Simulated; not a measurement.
# Infrared spectrum of BaZrO₃ from first principles

BaZrO₃, cubic, space group Pm3̄m (No. 221), with a = 4.225 Å. The modes were computed with PBE by linear response (a plane-wave cutoff of 1143 eV and 6 × 6 × 6 k-points), at the computed lattice constants. Each line is drawn with a width of 8 cm⁻¹, chosen for the plot; the lines are those of transverse modes, and the longitudinal ones of polar modes lie higher.

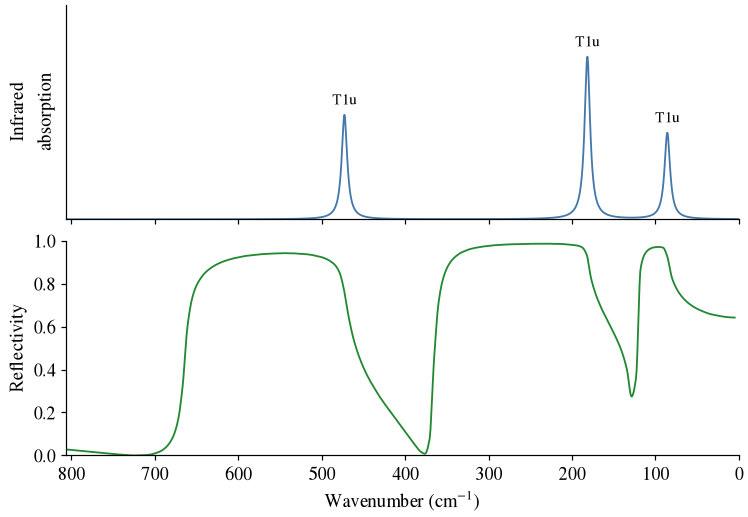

The primitive cell has five atoms, so there are 12 optical modes at the zone centre; they fall on four frequencies. In the infrared spectrum the T1u mode at 181.6 cm⁻¹ is the strongest. The vibrations raise the dielectric constant from 4.85 (electrons alone) to 81.8. More than 80 % of the light is reflected from about 75 to 120 cm⁻¹, from about 175 to 355 cm⁻¹ and from about 475 to 650 cm⁻¹: reststrahlen bands. The reflectivity treats each mode as an oscillator whose damping is assumed to be 2 % of its frequency.

| frequency (cm⁻¹) | modes | symmetry | infrared (strongest = 100) |
| --- | --- | --- | --- |
| 85.8 | 3 | T1u | 53 |
| 181.6 | 3 | T1u | 100 |
| 185.9 | 3 | T2u | 0 |
| 472.7 | 3 | T1u | 64 |

Cost of the run (DFPT phonons, PBE, BaZrO3, 5 atoms, k-mesh 6×6×6, cutoff 1142.9 eV): 1.8 min of wall time on 8 threads of Arm Neoverse N1, shared host.
